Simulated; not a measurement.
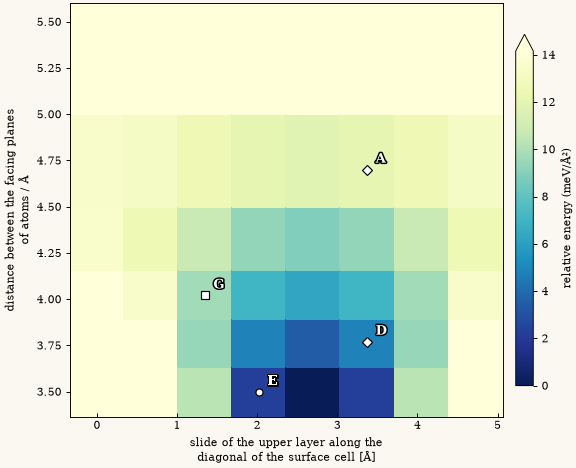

A bilayer of two SnO sheets (8 atoms in the cell). The upper layer of a bilayer is slid along a line and lifted, both layers rigid. The first coordinate is: slide of the upper layer along the diagonal of the surface cell, from Sn5 above Sn4; the second: distance between the facing planes of atoms. Grid: 8 × 6 points; 30 points were computed and 18 follow by symmetry. Points are written as (first, second). All energies are given in meV/Å² relative to the lowest grid point. Theory: DFT PBE+D3(BJ), scalar-relativistic, plane waves, PAW. Settings: cutoff 420 eV, k-mesh 7×7×1, gaussian smearing 0.05 eV, no spin polarisation.

In the figure: one coloured cell a grid point, one colour for all values above the top of the scale, lettered points.

Question: What kind of point is each of A, G: minimum, saddle, maximum or slope?

Answer: A: on a slope; G: on a slope. (In these two coordinates alone; a stationary point may lie a little off the grid point.)

Question: Rank the lettered points by energy, lowest first.

Answer: E (2.2 meV/Å²), D (4.8 meV/Å²), G (9.7 meV/Å²), A (12.0 meV/Å²).

PAW datasets: the set soft_1.

Timing: the run behind this (8 atoms in its input) needed 2.3 min of wall time on 2 threads of AMD EPYC 9R45 (Zen 5). Command: `dft run input.yaml --threads 2 --pin off --max-ram 6144MiB --backend cpu --events-out ev --progress --plain --runs-dir out`. The host was shared with other jobs. The program was a development build.
